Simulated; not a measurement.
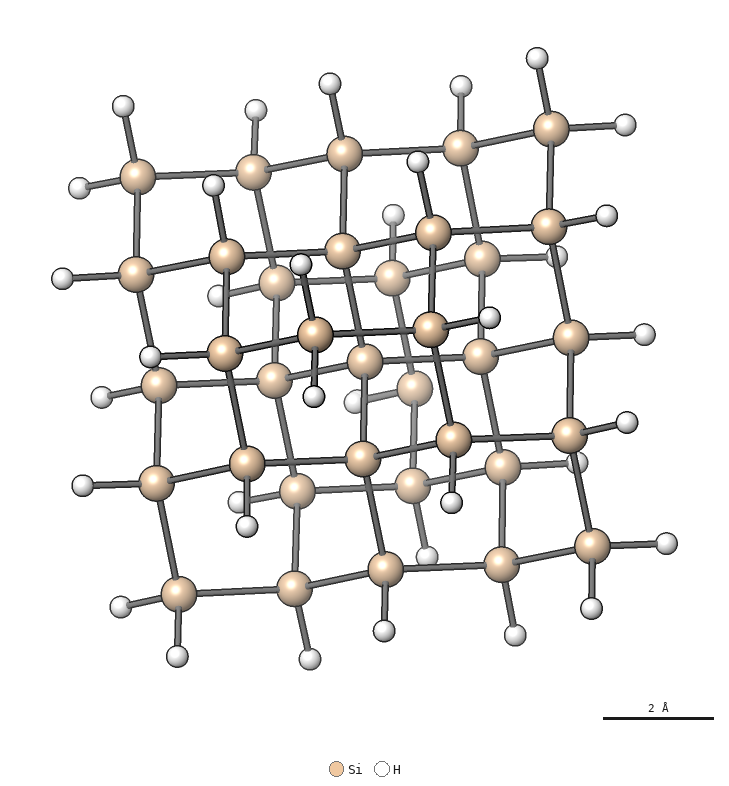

The structure (ball-and-stick view, seen at a tilt). Bond lengths as drawn: H–H 0.07 Å, H–Si 1.50 Å and Si–Si 2.35 Å.

## Run report: Si35H36, single-point calculation

Si35H36 (Si35H36 atom sphere), computed with RKS wB97M-V/aug-cc-pVDZ.

Some settings of this run were made unusual or wrong on purpose. The geometry comes from this level: r2SCAN-D4/def2-SVP.

The program's output
```
Functional definition: wB97M-V
  name "wB97M-V"
  cite "Mardirossian & Head-Gordon, J. Chem. Phys. 144, 214110 (2016) doi:10.1063/1.4952647"
  cite "Becke, J. Chem. Phys. 107, 8554 (1997) doi:10.1063/1.475007"
  cite "Vydrov & Van Voorhis, J. Chem. Phys. 133, 244103 (2010) doi:10.1063/1.3521275"
  # Of w^i u^j: cxij and so on, Table III.
  parameter omega = 0.3/bohr
  parameter cx = 0.15
  parameter cx01 = 1.007
  parameter cx10 = 0.259
  parameter css00 = 0.443
  parameter css04 = -1.437
  parameter css10 = -4.535
  parameter css20 = -3.390
  parameter css43 = 4.278
  parameter cos00 = 1.000
  parameter cos10 = 1.358
  parameter cos20 = 2.924
  parameter cos21 = -8.812
  parameter cos60 = -1.390
  parameter cos61 = 9.142
  parameter b = 6.0
  parameter c = 0.01
  gx(w, u) = 1 - cx + cx01*u + cx10*w
  gss(w, u) = css00 + css04*u^4 + css10*w + css20*w^2 + css43*w^4*u^3
  gos(w, u) = cos00 + cos10*w + (cos20 + cos21*u)*w^2 + (cos60 + cos61*u)*w^6
  exchange = spin_sum(e_x_unif_sr(omega)*gx(b97_w, b97_u_x)) + cx*exact_x_sr(omega) + exact_x_lr(omega)
  correlation = spin_sum(e_c_pw_mod_same_spin*gss(b97_w, b97_u_same))
      + integral(e_c_pw_mod_opposite_spin*gos(b97_w_opposite, b97_u_opposite)) + vv10(b, c)
these checks for a lower state are left out or cut short: starts
5128 factors; integrals over basis functions are off by at most 3.0e-1 eV
5128 factors; integrals over basis functions are off by at most 1.5e-4 eV
mean field evaluation 1: about -276126.2488 eV, gradient 3.4e1 eV
mean field evaluation 2: about -276131.2463 eV, gradient 2.5e1 eV
mean field evaluation 4: about -276133.7083 eV, gradient 2.0e0 eV
mean field evaluation 8: about -276134.0501 eV, gradient 2.6e-1 eV
mean field evaluation 16: about -276134.0518 eV, gradient 1.7e-3 eV
mean field -276134.05178285 eV, -10147.7392326369 hartree, gradient 5.0e-5 eV, S^2 0.000000; 0 other end points of the search recorded, 0 dependent functions left out
reference -276134.05229906 eV, -10147.7392516072 hartree; 263, 263 occupied and 1006, 1006 virtual orbitals, 5128 factors
Total energy: -276134.05229906 eV, -10147.7392516072 hartree
Checks for a lower state left out: starts
```

This output came from the following input.

Input
```yaml
crystal:
  periodic: [false, false, false]
  atoms:
    - {symbol: Si, position_ang: [-2.712625, -2.711050, -0.009776]}
    - {symbol: Si, position_ang: [-2.711319, -0.006098, -2.713838]}
    - {symbol: Si, position_ang: [-5.444949, 0.001064, -0.000675]}
    - {symbol: Si, position_ang: [-2.712944, 0.009064, 2.710415]}
    - {symbol: Si, position_ang: [-2.710420, 2.712530, 0.004569]}
    - {symbol: Si, position_ang: [-0.006006, -2.711142, -2.714100]}
    - {symbol: Si, position_ang: [-0.005598, -5.444581, 0.001389]}
    - {symbol: Si, position_ang: [0.003215, -2.711510, 2.712654]}
    - {symbol: Si, position_ang: [2.709922, -2.714759, 0.007923]}
    - {symbol: Si, position_ang: [0.004197, -0.000877, -5.445626]}
    - {symbol: Si, position_ang: [0.008853, 2.711990, -2.712693]}
    - {symbol: Si, position_ang: [2.714330, 0.006836, -2.711459]}
    - {symbol: Si, position_ang: [0.000918, -0.000714, -0.000583]}
    - {symbol: Si, position_ang: [-0.006299, 2.711709, 2.711099]}
    - {symbol: Si, position_ang: [2.711144, -0.009667, 2.713236]}
    - {symbol: Si, position_ang: [2.713148, 2.711131, -0.006352]}
    - {symbol: Si, position_ang: [-0.002020, 0.001348, 5.445336]}
    - {symbol: Si, position_ang: [0.002822, 5.444873, 0.000999]}
    - {symbol: Si, position_ang: [5.444231, -0.000901, 0.004604]}
    - {symbol: Si, position_ang: [-4.082226, -1.353395, -1.357169]}
    - {symbol: Si, position_ang: [-1.355257, -4.080281, -1.358101]}
    - {symbol: Si, position_ang: [-1.354250, -1.354016, -4.083563]}
    - {symbol: Si, position_ang: [-1.358211, -1.355894, 1.355350]}
    - {symbol: Si, position_ang: [-1.354915, 1.356213, -1.357941]}
    - {symbol: Si, position_ang: [-4.081659, 1.357581, 1.352960]}
    - {symbol: Si, position_ang: [-1.355820, 1.356418, 4.080786]}
    - {symbol: Si, position_ang: [-1.354152, 4.081442, 1.353986]}
    - {symbol: Si, position_ang: [1.357899, -1.357447, -1.357307]}
    - {symbol: Si, position_ang: [1.350718, -4.082227, 1.356336]}
    - {symbol: Si, position_ang: [1.351975, -1.355713, 4.082783]}
    - {symbol: Si, position_ang: [4.080070, -1.358664, 1.356278]}
    - {symbol: Si, position_ang: [1.357780, 1.355172, -4.081582]}
    - {symbol: Si, position_ang: [1.356711, 4.081024, -1.354925]}
    - {symbol: Si, position_ang: [4.083640, 1.354095, -1.353379]}
    - {symbol: Si, position_ang: [1.357612, 1.355364, 1.356941]}
    - {symbol: H, position_ang: [-3.571112, -3.571088, 0.875798]}
    - {symbol: H, position_ang: [-3.569136, 0.881681, -3.572204]}
    - {symbol: H, position_ang: [-6.318011, -0.861928, 0.862235]}
    - {symbol: H, position_ang: [-6.322949, 0.861432, -0.861135]}
    - {symbol: H, position_ang: [-3.572206, -0.877287, 3.568827]}
    - {symbol: H, position_ang: [-3.567968, 3.571595, -0.882815]}
    - {symbol: H, position_ang: [0.879980, -3.569812, -3.573474]}
    - {symbol: H, position_ang: [-0.872311, -6.314722, 0.863552]}
    - {symbol: H, position_ang: [0.855046, -6.325382, -0.855907]}
    - {symbol: H, position_ang: [-0.884642, -3.569260, 3.570995]}
    - {symbol: H, position_ang: [3.568184, -3.575867, -0.876803]}
    - {symbol: H, position_ang: [0.917445, -0.865049, -6.267199]}
    - {symbol: H, position_ang: [0.867445, -0.865049, -6.317199]}
    - {symbol: H, position_ang: [-0.877397, 3.570820, -3.571624]}
    - {symbol: H, position_ang: [3.573263, -0.879135, -3.570591]}
    - {symbol: H, position_ang: [0.880172, 3.570867, 3.569490]}
    - {symbol: H, position_ang: [3.570730, 0.875992, 3.572031]}
    - {symbol: H, position_ang: [3.571309, 3.570359, 0.880295]}
    - {symbol: H, position_ang: [-0.864178, -0.859102, 6.321582]}
    - {symbol: H, position_ang: [0.860324, 0.863106, 6.320132]}
    - {symbol: H, position_ang: [-0.856932, 6.323232, -0.859720]}
    - {symbol: H, position_ang: [0.865971, 6.317406, 0.864266]}
    - {symbol: H, position_ang: [6.324500, -0.860072, -0.854751]}
    - {symbol: H, position_ang: [6.315123, 0.861883, 0.869964]}
    - {symbol: H, position_ang: [-4.933330, -2.228971, -2.233173]}
    - {symbol: H, position_ang: [-2.231787, -4.929885, -2.234622]}
    - {symbol: H, position_ang: [-2.229408, -2.230450, -4.934658]}
    - {symbol: H, position_ang: [-4.931717, 2.235015, 2.228087]}
    - {symbol: H, position_ang: [-2.232063, 2.233679, 4.929889]}
    - {symbol: H, position_ang: [-2.230649, 4.931201, 2.230366]}
    - {symbol: H, position_ang: [2.226188, -4.933358, 2.232436]}
    - {symbol: H, position_ang: [2.226631, -2.232900, 4.933618]}
    - {symbol: H, position_ang: [4.930515, -2.235022, 2.232150]}
    - {symbol: H, position_ang: [2.234279, 2.231037, -4.931894]}
    - {symbol: H, position_ang: [2.233648, 4.931335, -2.230354]}
    - {symbol: H, position_ang: [4.936009, 2.229736, -2.228090]}
basis:
  gaussian: {orbitals: aug-cc-pVDZ, fitting: {mean_field: def2-universal-jkfit}, final_grid: {core_spheres: 8, valence_spheres: 7, degree: 23}}
hamiltonian: {xc: {name: wB97M-V}}
scf: {omitted_lower_state_checks: [starts]}
```

Command:
```bash
dft run in.yaml --threads 11 --pin off --events-out ev --progress --plain --max-ram 174080MiB --backend cuda --devices 0, --max-vram 75GiB
```

Outcome

| quantity | value |
| --- | --- |
| outcome | converged |
| total energy | −276134.0523 eV |
| SCF solution under orbital rotations | stable |
| hardware | 11 CPU threads, shared host |
| wall time | 25 s (CPU time 55 s) |
| peak memory | 1.7 GiB |

Diagnosis

The input was spoiled on purpose: two atoms are placed far too close. The run converged all the same; its numbers are those of the faulty input and shouldn't be used.

Hardware used: one NVIDIA H100 GPU, with 11 threads of AMD EPYC 7R13. The machine was shared, and the program was a development build.
